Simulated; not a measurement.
**Geometry relaxation of CH$_{8}$OSi$_{2}$**

The run: geometry relaxation of CH$_{8}$OSi$_{2}$. Method and program: RKS PBE0-D4/def2-SVP.

The input holds or restrains some coordinates. Figures and captions count atoms from 1; the log counts them from 0 in places.

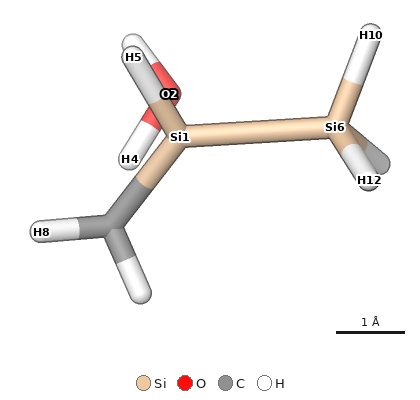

The structure as given in the input (stick view, seen at a tilt; atoms are numbered from 1 in the order of the input). Bond lengths as drawn: C–H 1.09 Å, C–Si 1.81 Å, H–O 0.96 to 1.15 Å, H–Si 1.46 to 1.47 Å and Si–Si 2.30 Å.

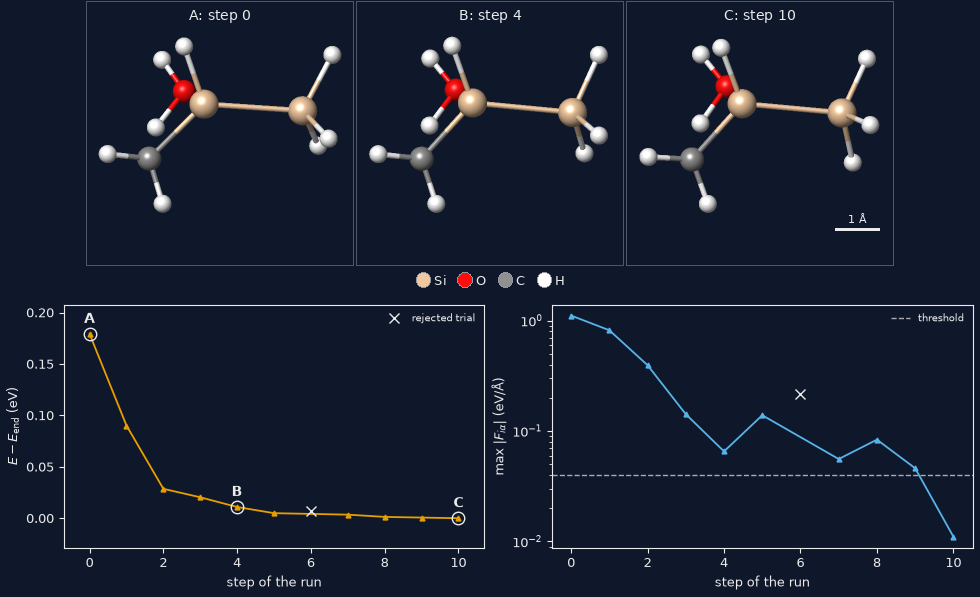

Frames of the restrained relaxation (ball-and-stick view, seen at a tilt) above the curves, on which the letters mark them (the first geometry is step 0 here and step 1 in the log).

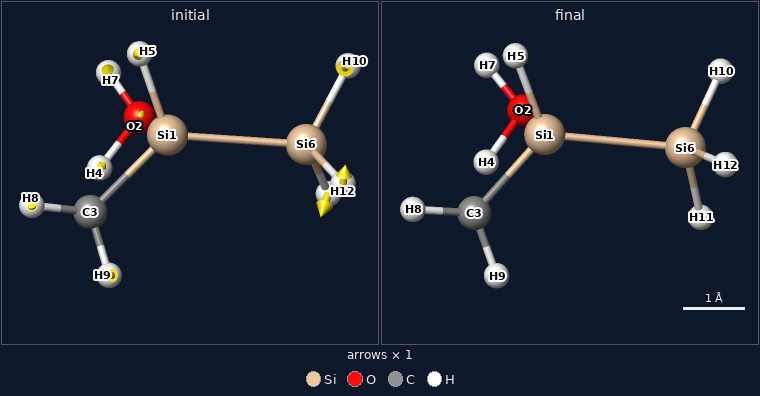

Before (left) and after (right) the restrained relaxation, at one scale (ball-and-stick view, seen at a tilt). The yellow arrows give the displacements, at true length. Over 10 geometry steps the energy falls by 0.179 eV. The largest force component left free by the constraints goes from 1.1 to 0.011 eV/Å. The line search rejected the trial step at point 6 (counted from 0) and went back. H11 moves most after the best rigid fit: 0.47 Å. By element the largest moves are H 0.47 Å, O 0.13 Å, C 0.07 Å, Si 0.05 Å. Distances before and after: Si1–C3 1.812 → 1.765 Å, Si1–Si6 2.300 → 2.334 Å, Si6–H11 1.463 → 1.493 Å, Si6–H12 1.472 → 1.496 Å. Among the angles that change: C3–Si1–Si6 128.7° → 124.0°, H4–O2–H7 113.0° → 108.3°, H8–C3–H9 109.0° → 113.6°. (Atoms are counted from 1 in the order of the input.)

These pictures come from the run below.

Input file:
```yaml
crystal:
  periodic: [false, false, false]
  atoms:
    - {symbol: Si, position_ang: [-0.371500, 0.198800, -0.613500]}
    - {symbol: O, position_ang: [0.578800, 1.328900, 1.066000]}
    - {symbol: C, position_ang: [1.313700, 0.463100, -1.224300]}
    - {symbol: H, position_ang: [1.323400, 1.188500, 0.205500]}
    - {symbol: H, position_ang: [-1.381200, 1.223800, -0.935200]}
    - {symbol: Si, position_ang: [-1.176000, -1.515800, 0.691200]}
    - {symbol: H, position_ang: [0.409900, 2.250300, 1.268500]}
    - {symbol: H, position_ang: [1.448600, 1.102300, -2.093700]}
    - {symbol: H, position_ang: [1.952800, -0.410400, -1.325600]}
    - {symbol: H, position_ang: [-2.415700, -1.200000, 1.417200]}
    - {symbol: H, position_ang: [-0.199700, -1.944700, 1.692900]}
    - {symbol: H, position_ang: [-1.483100, -2.684900, -0.148800]}
basis:
  gaussian: {orbitals: def2-SVP}
hamiltonian: {xc: pbe0, dispersion: d4}
relax: {f_tol: 0.04, max_steps: 150, escape_saddle: false, constraints: [{distance: [1, 3]}, {distance: [0, 1]}, {distance: [2, 3]}]}
```

Command:
```bash
dft run in.yaml --threads 4 --pin off --events-out ev --progress --plain --max-ram 9574MiB
```

Output:
```
Functional definition: PBE0
  name "PBE0"
  cite "Adamo & Barone, J. Chem. Phys. 110, 6158 (1999) doi:10.1063/1.478522"
  cite "Perdew, Burke & Ernzerhof, Phys. Rev. Lett. 77, 3865 (1996) doi:10.1103/PhysRevLett.77.3865"
  parent pbe
  parameter a = 0.25
  parameter kappa = 0.804
  parameter beta = 0.06672455060314922
  exchange = (1 - a)*pbe_x(kappa = kappa, mu = beta*pi^2/3) + a*exact_x
  correlation = pbe_c(beta = beta)
1095 factors; integrals over basis functions are off by at most 3.4e-4 eV
mean field evaluation 1: about -18941.5335 eV, gradient 6.0e1 eV
mean field evaluation 2: about -18918.1336 eV, gradient 1.0e2 eV
mean field evaluation 4: about -18949.7644 eV, gradient 4.1e0 eV
mean field evaluation 8: about -18949.8205 eV, gradient 1.3e-1 eV
mean field evaluation 16: about -18949.8206 eV, gradient 1.5e-5 eV
mean field -18949.82060928 eV, -696.3930627415 hartree, gradient 1.5e-5 eV, S^2 0.000000; 0 other end points of the search recorded, 0 dependent functions left out
the calculation of the forces begins
reference -18949.82063899 eV, -696.3930638332 hartree; 25, 25 occupied and 79, 79 virtual orbitals, 1095 factors
relax step   1: F+E_penalty+E_count = -18950.04020503 eV  Δ(F+E_penalty+E_count) = +0.000e0 eV  max|allowed force component| = 1.111e0 eV/Å  Δτ_max = 0.0000 Å  (26 SCF iters, accepted)
  distance O 1 - H 3 held at 1.146561 Å   reaction = +6.5083e-1 eV/Å
  distance Si 0 - O 1 held at 2.236273 Å   reaction = +1.3744e0 eV/Å
  distance C 2 - H 3 held at 1.603318 Å   reaction = -6.3717e-2 eV/Å
these checks for a lower state are left out or cut short: starts, cluster_reference, orbital_swaps, neighbouring_geometries, increment
1095 factors; integrals over basis functions are off by at most 3.6e-4 eV
mean field -18949.91522947 eV, -696.3965399692 hartree, gradient 1.1e-5 eV, S^2 0.000000; 0 other end points of the search recorded, 0 dependent functions left out
[... from here on the field's lines of each further geometry are left out, up to the last ...]
relax step   2: F+E_penalty+E_count = -18950.12922236 eV  Δ(F+E_penalty+E_count) = -8.902e-2 eV  max|allowed force component| = 8.171e-1 eV/Å  Δτ_max = 0.1364 Å  (28 SCF iters, accepted)
relax step   3: F+E_penalty+E_count = -18950.19074359 eV  Δ(F+E_penalty+E_count) = -6.152e-2 eV  max|allowed force component| = 3.942e-1 eV/Å  Δτ_max = 0.0732 Å  (26 SCF iters, accepted)
relax step   4: F+E_penalty+E_count = -18950.19896701 eV  Δ(F+E_penalty+E_count) = -8.223e-3 eV  max|allowed force component| = 1.420e-1 eV/Å  Δτ_max = 0.0238 Å  (26 SCF iters, accepted)
relax step   5: F+E_penalty+E_count = -18950.20843834 eV  Δ(F+E_penalty+E_count) = -9.471e-3 eV  max|allowed force component| = 6.542e-2 eV/Å  Δτ_max = 0.0998 Å  (25 SCF iters, accepted)
relax step   6: F+E_penalty+E_count = -18950.21441956 eV  Δ(F+E_penalty+E_count) = -5.981e-3 eV  max|allowed force component| = 1.390e-1 eV/Å  Δτ_max = 0.1126 Å  (25 SCF iters, accepted)
relax step   7: F+E_penalty+E_count = -18950.21265052 eV  Δ(F+E_penalty+E_count) = +1.769e-3 eV  max|allowed force component| = 2.146e-1 eV/Å  Δτ_max = 0.1956 Å  (27 SCF iters, rejected (line search))
relax step   8: F+E_penalty+E_count = -18950.21586822 eV  Δ(F+E_penalty+E_count) = -1.449e-3 eV  max|allowed force component| = 5.577e-2 eV/Å  Δτ_max = 0.0894 Å  (25 SCF iters, accepted)
relax step   9: F+E_penalty+E_count = -18950.21804753 eV  Δ(F+E_penalty+E_count) = -2.179e-3 eV  max|allowed force component| = 8.354e-2 eV/Å  Δτ_max = 0.0943 Å  (25 SCF iters, accepted)
relax step  10: F+E_penalty+E_count = -18950.21870232 eV  Δ(F+E_penalty+E_count) = -6.548e-4 eV  max|allowed force component| = 4.604e-2 eV/Å  Δτ_max = 0.0208 Å  (26 SCF iters, accepted)
the calculation of the forces begins
reference -18950.00086899 eV, -696.3996871634 hartree; 25, 25 occupied and 79, 79 virtual orbitals, 1095 factors
relax step  11: F+E_penalty+E_count = -18950.21934726 eV  Δ(F+E_penalty+E_count) = -6.449e-4 eV  max|allowed force component| = 1.105e-2 eV/Å  Δτ_max = 0.0157 Å  (23 SCF iters, accepted)
  distance O 1 - H 3 held at 1.146561 Å   reaction = +4.7762e-1 eV/Å
  distance Si 0 - O 1 held at 2.236273 Å   reaction = +8.8416e-1 eV/Å
  distance C 2 - H 3 held at 1.603318 Å   reaction = -3.3060e-1 eV/Å
1095 factors; integrals over basis functions are off by at most 3.8e-4 eV
mean field -18950.00083955 eV, -696.3996860815 hartree, gradient 1.6e-5 eV, S^2 0.000000; 1 other end points of the search recorded, 0 dependent functions left out
the calculation of the forces begins
reference -18950.00086899 eV, -696.3996871634 hartree; 25, 25 occupied and 79, 79 virtual orbitals, 1095 factors
Total energy: -18950.21937670 eV, -696.4077171737 hartree
Atom 0 at    -0.359697     0.234334    -0.639388 Å, force     0.320380     0.441850     0.695941 eV/Å
Atom 1 at     0.460491     1.351935     1.115370 Å, force    -0.020069    -0.525837    -1.054626 eV/Å
Atom 2 at     1.314876     0.414506    -1.167534 Å, force     0.030959    -0.161755    -0.287727 eV/Å
Atom 3 at     1.183623     1.157670     0.247071 Å, force    -0.326291     0.233962     0.652812 eV/Å
Atom 4 at    -1.390600     1.210442    -1.104816 Å, force    -0.000911     0.001758    -0.000487 eV/Å
Atom 5 at    -1.129299    -1.535639     0.672151 Å, force     0.002732    -0.005707    -0.002461 eV/Å
Atom 6 at     0.241665     2.295014     1.123862 Å, force    -0.006899     0.011055     0.003897 eV/Å
Atom 7 at     1.540154     1.078545    -2.010917 Å, force    -0.000688     0.005122    -0.004313 eV/Å
Atom 8 at     1.993454    -0.443619    -1.091361 Å, force     0.001814    -0.003334    -0.001154 eV/Å
Atom 9 at    -2.106820    -1.046708     1.689246 Å, force     0.000484     0.004570    -0.000183 eV/Å
Atom 10 at     0.049258    -2.151799     1.350102 Å, force     0.000236    -0.000349    -0.002881 eV/Å
Atom 11 at    -1.797105    -2.564781    -0.183585 Å, force    -0.001747    -0.001334     0.001183 eV/Å
Dipole moment:    -0.245127     0.182677    -0.070654 e Å
```

Trajectory as extended XYZ (Å, eV, eV/Å), 11 frames, from step=1 to step=11:
```
12
Properties=species:S:1:pos:R:3:forces:R:3 step=1 energy=-18950.04021
Si   -0.3715    0.1988   -0.6135    1.6947   1.4009   0.5499
O     0.5788    1.3289    1.0660    0.2293  -1.0950  -0.9044
C     1.3137    0.4631   -1.2243   -0.7051  -0.5720   0.0738
H     1.3234    1.1885    0.2055   -0.8187   0.0216   0.4423
H    -1.3812    1.2238   -0.9352   -0.3519   0.1656  -0.1965
Si   -1.1760   -1.5158    0.6912   -0.0614  -0.3271   0.0590
H     0.4099    2.2503    1.2685   -0.1825   0.4832   0.0073
H     1.4486    1.1023   -2.0937   -0.1424   0.4021  -0.2708
H     1.9528   -0.4104   -1.3256    0.2826  -0.3914   0.1538
H    -2.4157   -1.2000    1.4172   -0.3861   0.3505   0.1281
H    -0.1997   -1.9447    1.6929    0.5224  -0.0880   0.3170
H    -1.4831   -2.6849   -0.1488   -0.0809  -0.3504  -0.3594
12
Properties=species:S:1:pos:R:3:forces:R:3 step=2 energy=-18950.12922
Si   -0.3840    0.2923   -0.5723    1.0417   0.0362   0.2995
O     0.5993    1.3204    1.1531   -0.4894  -0.4568  -1.1842
C     1.2867    0.4066   -1.2251   -0.7994  -0.0809  -0.1474
H     1.1905    1.1680    0.1826    0.3914   0.2409   0.6685
H    -1.4210    1.2830   -0.9880    0.0380   0.0567   0.0698
Si   -1.1237   -1.5368    0.6773   -0.1424   0.2473  -0.0018
H     0.3837    2.2527    1.3192    0.0604  -0.1230  -0.1498
H     1.4359    1.0252   -2.1223    0.0087   0.0936   0.1379
H     1.9175   -0.4974   -1.2451   -0.1192   0.1528   0.2045
H    -2.3666   -1.0867    1.3756   -0.0058  -0.1333   0.0971
H    -0.0740   -1.9329    1.6534    0.0468  -0.0145   0.0460
H    -1.4442   -2.6943   -0.2080   -0.0307  -0.0190  -0.0401
12
Properties=species:S:1:pos:R:3:forces:R:3 step=3 energy=-18950.19074
Si   -0.3755    0.2563   -0.5933    0.8315   0.4849   0.5815
O     0.5908    1.3190    1.1207   -0.2593  -0.5551  -0.9756
C     1.2831    0.4221   -1.2306   -0.2801  -0.2105  -0.2224
H     1.2537    1.1405    0.2024   -0.2138   0.2855   0.5475
H    -1.4093    1.2631   -0.9747   -0.0176   0.0266  -0.0048
Si   -1.1507   -1.5367    0.6901   -0.0377   0.0886  -0.0392
H     0.3870    2.2581    1.2541    0.0611  -0.0871  -0.1295
H     1.4440    1.0909   -2.0911   -0.0411  -0.0335   0.1390
H     1.9401   -0.4607   -1.2548   -0.0860   0.0882   0.0644
H    -2.3909   -1.1247    1.4146    0.0105  -0.0089   0.0273
H    -0.0975   -1.9371    1.6613    0.0597  -0.0301   0.0345
H    -1.4748   -2.6909   -0.1986   -0.0271  -0.0486  -0.0226
12
Properties=species:S:1:pos:R:3:forces:R:3 step=4 energy=-18950.19897
Si   -0.3742    0.2572   -0.5999    0.5557   0.4655   0.7011
O     0.5874    1.3168    1.1187   -0.2143  -0.5166  -0.9685
C     1.2750    0.4168   -1.2272   -0.0381  -0.1589  -0.3201
H     1.2567    1.1365    0.2054   -0.3051   0.2526   0.5893
H    -1.4057    1.2695   -0.9782   -0.0026   0.0052  -0.0034
Si   -1.1490   -1.5351    0.6870   -0.0259   0.0472  -0.0250
H     0.3811    2.2577    1.2311    0.0588  -0.0646  -0.0950
H     1.4472    1.1002   -2.0726   -0.0170  -0.0550   0.0900
H     1.9334   -0.4633   -1.2416   -0.0486   0.0641   0.0232
H    -2.3818   -1.1250    1.4274    0.0279  -0.0051   0.0095
H    -0.0861   -1.9408    1.6496    0.0285  -0.0160   0.0013
H    -1.4842   -2.6906   -0.1996   -0.0193  -0.0184  -0.0023
12
Properties=species:S:1:pos:R:3:forces:R:3 step=5 energy=-18950.20844
Si   -0.3670    0.2475   -0.6082    0.3480   0.4437   0.6784
O     0.5484    1.3263    1.1236   -0.0626  -0.4454  -1.0511
C     1.2840    0.4164   -1.2101    0.0129  -0.1347  -0.3136
H     1.2295    1.1378    0.2207   -0.2825   0.1920   0.6786
H    -1.4012    1.2486   -1.0091    0.0027   0.0027  -0.0059
Si   -1.1465   -1.5401    0.6799   -0.0043   0.0181   0.0043
H     0.3688    2.2772    1.1823   -0.0363  -0.0654  -0.0244
H     1.4671    1.1044   -2.0453   -0.0060   0.0039   0.0052
H     1.9566   -0.4494   -1.2077   -0.0022  -0.0122   0.0307
H    -2.3177   -1.1019    1.4975    0.0099   0.0079   0.0088
H    -0.0456   -1.9961    1.5771    0.0142  -0.0227  -0.0151
H    -1.5763   -2.6709   -0.2005    0.0062   0.0121   0.0040
12
Properties=species:S:1:pos:R:3:forces:R:3 step=6 energy=-18950.21442
Si   -0.3686    0.2494   -0.6182    0.3522   0.4112   0.6934
O     0.5144    1.3402    1.1229   -0.0467  -0.6669  -1.0452
C     1.2933    0.4111   -1.1912    0.0139  -0.1898  -0.2567
H     1.2145    1.1311    0.2392   -0.2997   0.2466   0.6460
H    -1.4052    1.2414   -1.0343    0.0112   0.0148  -0.0104
Si   -1.1374   -1.5355    0.6749    0.0134   0.0059  -0.0047
H     0.3192    2.2858    1.1367   -0.0352   0.1390   0.0006
H     1.4989    1.0985   -2.0197    0.0217   0.0149  -0.0342
H     1.9587   -0.4615   -1.1656   -0.0224   0.0328  -0.0011
H    -2.2423   -1.0787    1.5689   -0.0030   0.0006   0.0167
H     0.0021   -2.0488    1.4897    0.0081  -0.0091  -0.0028
H    -1.6476   -2.6329   -0.2033   -0.0134   0.0002  -0.0016
12
Properties=species:S:1:pos:R:3:forces:R:3 step=7 energy=-18950.21265 accepted=F
Si   -0.3665    0.2442   -0.6362    0.3574   0.4156   0.6762
O     0.4518    1.3609    1.1201   -0.0273  -0.5925  -1.0681
C     1.3131    0.4083   -1.1570    0.0118  -0.2256  -0.2492
H     1.1820    1.1377    0.2647   -0.3175   0.2622   0.6363
H    -1.3968    1.2240   -1.0955    0.0073   0.0076   0.0037
Si   -1.1249   -1.5349    0.6656   -0.0554  -0.1517   0.1607
H     0.2416    2.3039    1.0768   -0.0085   0.0763   0.0359
H     1.5501    1.0863   -1.9846    0.0231   0.0162  -0.0389
H     1.9758   -0.4656   -1.0953   -0.0282   0.0549  -0.0110
H    -2.1054   -1.0437    1.6995    0.1599  -0.0990  -0.1668
H     0.0766   -2.1478    1.3384   -0.2146   0.0926  -0.1104
H    -1.7973   -2.5732   -0.1964    0.0919   0.1433   0.1315
12
Properties=species:S:1:pos:R:3:forces:R:3 step=8 energy=-18950.21587
Si   -0.3624    0.2375   -0.6262    0.3384   0.4928   0.6488
O     0.4912    1.3418    1.1210   -0.0731  -0.5029  -1.0423
C     1.3027    0.4174   -1.1832    0.0626  -0.1714  -0.3053
H     1.1999    1.1461    0.2412   -0.3085   0.2294   0.6480
H    -1.3708    1.2424   -1.0806   -0.0504  -0.0323   0.0382
Si   -1.1381   -1.5416    0.6791   -0.0029   0.0302  -0.0215
H     0.2696    2.2849    1.1283    0.0110  -0.0205   0.0035
H     1.5205    1.0989   -2.0164   -0.0453  -0.0276   0.0236
H     1.9748   -0.4471   -1.1431    0.0413  -0.0174   0.0222
H    -2.1835   -1.0690    1.6355    0.0119   0.0121  -0.0040
H     0.0237   -2.1007    1.4299    0.0100  -0.0047  -0.0079
H    -1.7276   -2.6109   -0.1852    0.0050   0.0122  -0.0032
12
Properties=species:S:1:pos:R:3:forces:R:3 step=9 energy=-18950.21805
Si   -0.3600    0.2354   -0.6383    0.3000   0.4470   0.7123
O     0.4630    1.3505    1.1167   -0.0422  -0.4313  -1.0653
C     1.3141    0.4136   -1.1682    0.0619  -0.1421  -0.3341
H     1.1840    1.1566    0.2466   -0.3249   0.2309   0.6622
H    -1.3872    1.2234   -1.0905    0.0089  -0.0235  -0.0121
Si   -1.1315   -1.5377    0.6711   -0.0126  -0.0389   0.0491
H     0.2376    2.2940    1.1124    0.0178  -0.0765   0.0161
H     1.5413    1.0759   -2.0142   -0.0159  -0.0160   0.0354
H     1.9942   -0.4437   -1.0902   -0.0159  -0.0004  -0.0035
H    -2.1160   -1.0470    1.6893    0.0693  -0.0384  -0.0727
H     0.0546   -2.1471    1.3538   -0.0815   0.0306  -0.0428
H    -1.7941   -2.5740   -0.1883    0.0349   0.0586   0.0553
12
Properties=species:S:1:pos:R:3:forces:R:3 step=10 energy=-18950.21870
Si   -0.3612    0.2406   -0.6348    0.3283   0.4022   0.6740
O     0.4677    1.3523    1.1196   -0.0570  -0.4843  -1.0723
C     1.3124    0.4149   -1.1679    0.0382  -0.1553  -0.3019
H     1.1869    1.1556    0.2486   -0.3043   0.2257   0.6502
H    -1.3955    1.2116   -1.1055    0.0133   0.0069   0.0229
Si   -1.1278   -1.5350    0.6708   -0.0248  -0.0410   0.0460
H     0.2503    2.2965    1.1214    0.0023  -0.0165   0.0146
H     1.5370    1.0811   -2.0102   -0.0024  -0.0028   0.0043
H     1.9878   -0.4471   -1.0987   -0.0112   0.0155   0.0067
H    -2.1192   -1.0490    1.6798    0.0326  -0.0111  -0.0277
H     0.0467   -2.1490    1.3634   -0.0294   0.0294  -0.0279
H    -1.7850   -2.5727   -0.1862    0.0143   0.0313   0.0112
12
Properties=species:S:1:pos:R:3:forces:R:3 step=11 energy=-18950.21935
Si   -0.3597    0.2343   -0.6394    0.3204   0.4419   0.6959
O     0.4605    1.3519    1.1154   -0.0201  -0.5258  -1.0546
C     1.3149    0.4145   -1.1675    0.0310  -0.1618  -0.2877
H     1.1836    1.1577    0.2471   -0.3263   0.2340   0.6528
H    -1.3906    1.2104   -1.1048   -0.0009   0.0018  -0.0005
Si   -1.1293   -1.5356    0.6722    0.0027  -0.0057  -0.0025
H     0.2417    2.2950    1.1239   -0.0069   0.0111   0.0039
H     1.5402    1.0785   -2.0109   -0.0007   0.0051  -0.0043
H     1.9935   -0.4436   -1.0914    0.0018  -0.0033  -0.0012
H    -2.1068   -1.0467    1.6892    0.0005   0.0046  -0.0002
H     0.0493   -2.1518    1.3501    0.0002  -0.0003  -0.0029
H    -1.7971   -2.5648   -0.1836   -0.0017  -0.0013   0.0012
```

Results in brief:

| quantity | value |
| --- | --- |
| outcome | converged under the restraints of the input |
| total energy | −18950.2194 eV |
| mean-field energy | −18950.0009 eV |
| dispersion energy | −0.2185 eV |
| SCF solution under orbital rotations | stable |
| largest force (length of the vector) at the end, held atoms and coordinates included | 1.179 eV/Å |
| dipole moment | 1.51 D |
| hardware | 4 threads of Arm Neoverse V2, 23 GiB of memory available, shared host |
| wall time | 15 s (CPU time 50 s) |
| peak memory | 0.22 GiB |
